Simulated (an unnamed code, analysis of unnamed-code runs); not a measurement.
# The vacancy V_Cl (F centre) in LiCl (Fm-3m) at charge −1, part 2 of 2

One charge state (−1) of a vacancy in LiCl (Fm-3m), run in a cell of 64 host atoms with 1 Cl taken out.

unnamed code; plane-wave PAW DFT, LDA; relaxation and single points of a defect supercell at fixed charge in a uniform background.

So far: Set-up; Relaxation, LDA.

### Step 3. Levels and charges at this geometry

Level of this step: plane-wave PAW DFT, LDA; single point of a charged defect supercell on the structure relaxed with LDA (unnamed code).

This run also reports how far each state near the gap is spread.

The input, qm1.point/input.yaml:

```yaml
crystal:
  checkpoint: "../qm1.relax_smeared.run"
  host: checkpoint
total_charge: -1
basis:
  ecutwfc: 420
  xc_grid: 2
hamiltonian:
  xc: lda
kpoints:
  mp_grid: { grid: [1, 1, 1] }
scf:
  occupations: { method: fermi_dirac, width: 0.01 }
  max_iter: 60
output:
  forces: true
  eigenvalues: true
  charged_corrections:
    epsilon: 3.15
    static_epsilon: 9.36
    defect_position: [0.25, 0.5, 0.5]
  eigenstates: { localisation: true }
  populations: true
  band_densities: [{ bands: [v1, v1] }, { bands: [c1, c1] }]
  write_density: true
  write_potential: true
  volumetric_format: npy
checkpoint:
  write: "../qm1.point.run"
  compress: false
  write_wavefunctions: false
  write_every: 100000
```

Run with:

```console
> dft run input.yaml --threads 4 --pin off --max-ram 7536MiB --backend cpu --events-out ev --progress --plain --runs-dir out
```

Numbers of over 12 decimals in the logs are rounded to 6 here.

Log:

```text
[...]
crystal.checkpoint: the structure is that of <dir>, a `relax` run, at its step 5: its result, under lda at a charge of -1 e; 63 atoms read, 0 with a starting moment; no density is read with it (checkpoint.read); crystal.structure_sha256 for this input is
[...]
Crystal: 63 atoms, lattice volume = 978.845 Å³
Basis set: ecut = 420 eV, 19213 PW (Γ), exchange–correlation on 144×144×144 points (8 copies of the dense FFT grid, shifted against one another)
Bands: 220, of which v1, the nominal top of the filled ones, is band 157 counted from 1 (156 counted from 0)
Symmetry: 1 space group operations
[...]
k-points: 1
[...]
SCF iter   1: F=—  HF=-38928.160542 eV  |F-HF|=—  |Δ(HF+E_count)|=         —  Δρ=9.92e-3  dr2=2.34e0  ethr=1.77e-3  ⟨swp⟩=11.0  Hψ=1304  notcnv=0  defer=28
[...]
SCF iter   8: F=-38927.149280 eV  HF=-38927.149280 eV  |F-HF|=2.37e-9  |Δ(HF+E_count)|=   4.76e-8  Δρ=7.71e-7  dr2=7.09e-9  ethr=3.18e-11  ⟨swp⟩=24.0  Hψ=2113  notcnv=0
SCF 1 converged in 8 iterations: F = -38927.149280 eV  dr2 = 7.09e-9
[...]
SCF converged after 8 iterations
Free energy (F): -38927.149280 eV
[...]
Internal energy: -38927.149280 eV  (E = F + TS)
E sigma→0 (E₀):  -38927.149280 eV
Fermi energy:    7.584994 eV
[...]
--- Forces (eV/Å), atoms counted from 1 ---
  atom   1  Li    -0.00004782    -0.00010902    -0.00011144
  atom   2  Li    -0.00076728    -0.00081623    -0.00078533
  [... 9 atoms left out ...]
  atom  12  Li     0.00016956     0.00196311    -0.00005466
  [... 1 atom left out ...]
  atom  14  Cl     0.00048304     0.00079093    -0.00006307
  [... 1 atom left out ...]
  atom  16  Cl    -0.00013089     0.00095345    -0.00067918
  [... 2 atoms left out ...]
  atom  19  Li    -0.00016119    -0.00018758     0.00339925
  [... 5 atoms left out ...]
  atom  25  Li     0.00323638    -0.00030901     0.00010760
  [... 1 atom left out ...]
  atom  27  Li     0.00008630    -0.00022853    -0.00308181
  atom  28  Li    -0.00023803    -0.00400413     0.00012400
  atom  29  Cl     0.00073973    -0.00009762    -0.00107978
  [... 26 atoms left out ...]
  atom  56  Li    -0.00264787    -0.00026109    -0.00041926
  [... 3 atoms left out ...]
  atom  60  Cl    -0.00072023     0.00009113    -0.00089593
  [... 3 atoms left out ...]
  max |Σ_I F_I| component: 3.39e-6 eV/Å
--- Charged-cell corrections in eV (Makov–Payne, q = -1.000 e, ε = 3.150 of the electrons, 9.360 with the ions) ---
[...]
E_corr1          = +0.653148  (monopole, q²α_M/2εL)
  F Makov-Payne    = n/a  (the rows are of the electrons' constant alone; dft place-levels tells what screens the charge)
[...]
--- Band table (eV) ---
[...]
--- Löwdin populations: 63 sites ---
  site symbol       q [e]
     0     Li      2.3509
     1     Li      2.3436
  [... 9 atoms left out ...]
    11     Li      2.4449
  [... 1 atom left out ...]
    13     Cl      7.5999
  [... 1 atom left out ...]
    15     Cl      7.5999
  [... 2 atoms left out ...]
    18     Li      2.4445
  [... 5 atoms left out ...]
    24     Li      2.4446
  [... 1 atom left out ...]
    26     Li      2.4445
    27     Li      2.4444
    28     Cl      7.5999
  [... 26 atoms left out ...]
    55     Li      2.4447
  [... 3 atoms left out ...]
    59     Cl      7.5999
  [... 3 atoms left out ...]
  spilling = 0.008915 (of n_electrons = 314.000000)
--- Band densities, each state counted as filled ---
  window                                       electrons  max residual (eV)  cut levels
  bands: [v1, v1]                               2.000000             3.2e-9           0
  bands: [c1, c1]                               2.000000             3.1e-4           1
```

Wall time 9.2 s (4 threads of Arm Neoverse V1, shared host); peak memory 0.91 GiB.

The column dr2 measures how far the density is from self-consistency, as an energy; F and HF (Harris–Foulkes) agree once it is small.

From eigenstates.tsv, first k-point; energies on the run's zero. The participation number counts the atoms that a state is spread over, of 63; bands count from 0.

```csv
spin,band,energy (eV),occupation,participation,largest share on,share
both,151,1.902,2.00,14.9,Cl62,0.08
both,152,1.902,2.00,19.0,Cl14,0.08
both,153,2.206,2.00,17.5,Cl23,0.19
both,154,2.206,2.00,19.6,Cl15,0.13
both,155,2.206,2.00,19.6,Cl62,0.13
both,156,6.487,2.00,9.8,Li12,0.13
both,157,8.694,0.00,58.2,Li34,0.02
both,158,8.694,0.00,53.8,Cl22,0.03
both,159,8.694,0.00,58.9,Li34,0.02
both,160,8.715,0.00,54.2,Cl38,0.04
both,161,9.164,0.00,44.1,Cl7,0.04
```

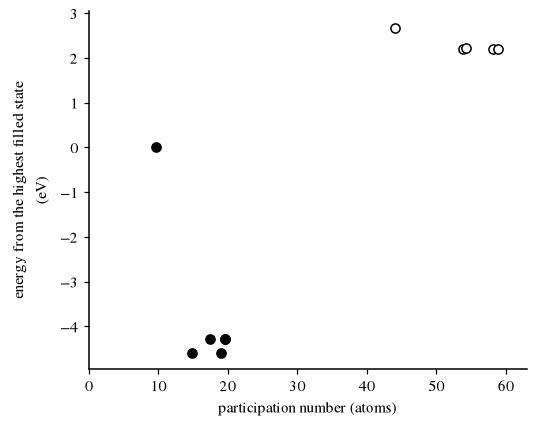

States next to the filling edge at the first k-point: energy against spread. Filled marks are occupied, open marks empty.

Under LDA at the zone centre alone, the highest filled state is spread over 10 of 63 atoms, and the lowest empty one, 2.21 eV above it, is spread over 58 of 63 atoms.

Valence electrons by atom (Löwdin), nearest atoms first, with the excess over far atoms of the same element, which can also hold differences between inequivalent host sites (the log counts sites from 0):

```csv
atom,distance from the centre (Å),electrons,excess
Li12,2.17,2.445,0.097
Li27,2.18,2.445,0.097
Li25,2.18,2.445,0.097
Li56,2.18,2.445,0.097
Li19,2.19,2.444,0.097
Li28,2.19,2.444,0.097
Cl16,3.51,7.600,0.005
Cl29,3.52,7.600,0.005
```

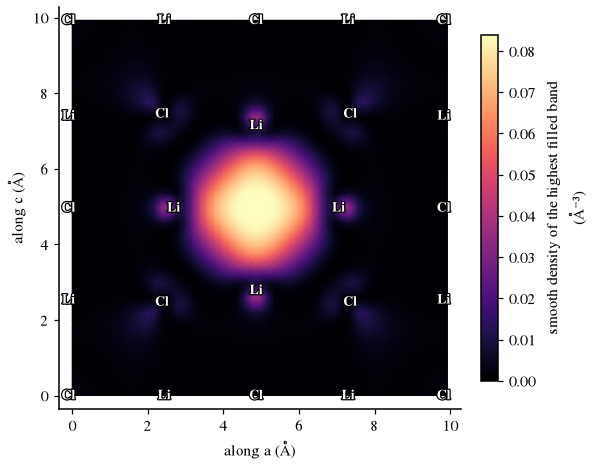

Smooth density of the highest filled band in the ac plane at fractional y = 0.500, through the centre, with atoms of Li and Cl within 0.45 Å of it.

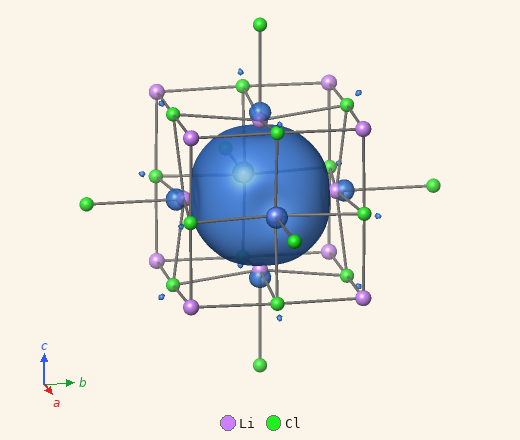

Surface of smooth density of the highest filled band = 0.013 Å⁻³, which holds about 70 % of the integral of its size. Atoms within 5.5 Å of the centre are drawn.

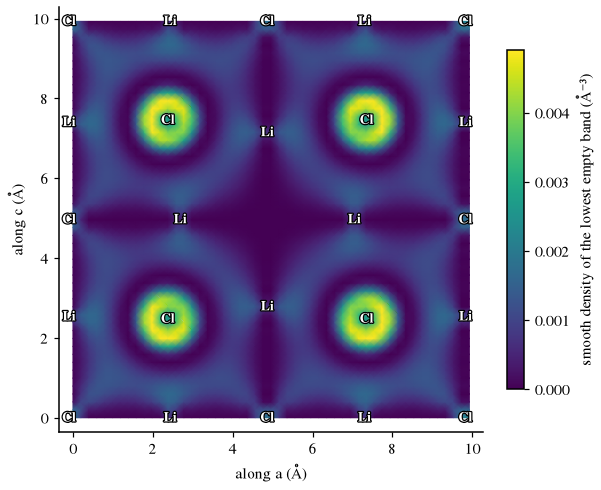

Smooth density of the lowest empty band in the ac plane at fractional y = 0.500, through the centre, with atoms of Li and Cl within 0.45 Å of it.

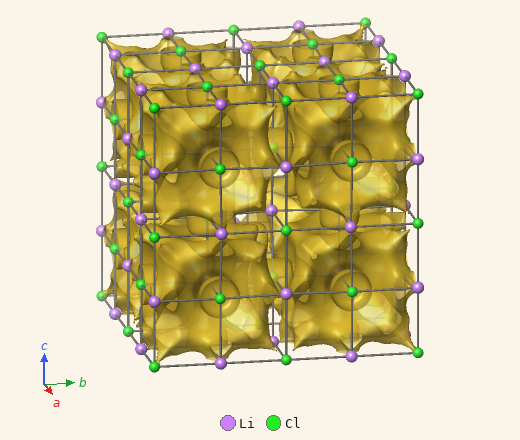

Surface of smooth density of the lowest empty band = 0.002 Å⁻³, which holds about 70 % of the integral of its size.

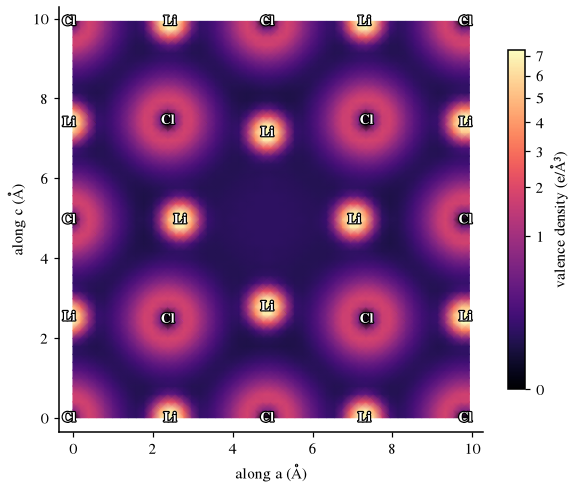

Valence density in the ac plane at fractional y = 0.500, through the centre, with atoms of Li and Cl within 0.45 Å of it. It is the smooth field of the valence electrons, not physical close to the nuclei. The colour scale is stretched toward low values.

From the caveats of place-levels on the LDA run of this state at the zone centre alone, each cut to its opening words:

- charge −1: its only k-point is the zone centre, where a defect's energies can be off by tenths of an eV or more

### Step 4. What came out

```json
{
 "charge": "−1",
 "total moment": "none, the run has no spin polarisation",
 "energy gained in the first finished relaxation of this state as set up": "0.69 eV, from the randomly displaced start",
 "largest displacement from the ideal sites": "0.30 Å",
 "atoms nearest to the centre": "Li 2.17, Li 2.18, Li 2.18, Li 2.18, Li 2.19, Li 2.19 Å",
 "correction by place-levels, image charge and alignment (LDA)": "0.40 eV",
 "highest filled state at the first k-point": "spread over 10 of 63 atoms",
 "lowest empty state at the first k-point": "2.21 eV above it, spread over 58 of 63 atoms"
}
```

At charge −1 the cell relaxes by 0.69 eV from its start (a figure that depends in part on that start) in its first finished relaxation; after the last one (LDA) atoms stand up to 0.30 Å from the ideal sites; at the first k-point the highest filled state is spread over 10 of 63 atoms and the lowest empty one lies 2.21 eV above it. place-levels (LDA) holds charge −1 at 0 μB, and puts (0/−1) at 4.76 eV above the valence top, with a gap of 6.47 eV. The energy fell by 0.693 eV from the randomly displaced start; against the sites as typed, Li12 ends farthest off, by 0.30 Å, once the mean shift is taken out. Against a neutral run at the same places, place-levels reads the difference in charge as narrow (1.07 Å where it is widest against the cell, wide from 1.72 Å); the carrier so read can be that of either run. Limits: sampling at the zone centre alone can move energies of charged and open-shell states by tenths of an eV or more in cells of this size; LDA makes the gap too small and tends to spread out bound carriers.

[Logs are printed without paths, hosts, clocks, repeated set-up lines and the standing remarks that a program may print on its own settings, such as how far it seeks lower states.]

[Hosts, paths, dates, database ids (printed as entryN), source tags and the programs' standing remarks are cut or masked in the printed files.]

[A defect's name tells the site on which it was built; relaxed atoms can leave that site.]

[For some hosts the program warned that the k-mesh of the response run may be too coarse for force constants and the static dielectric constant; such warnings are not shown here.]
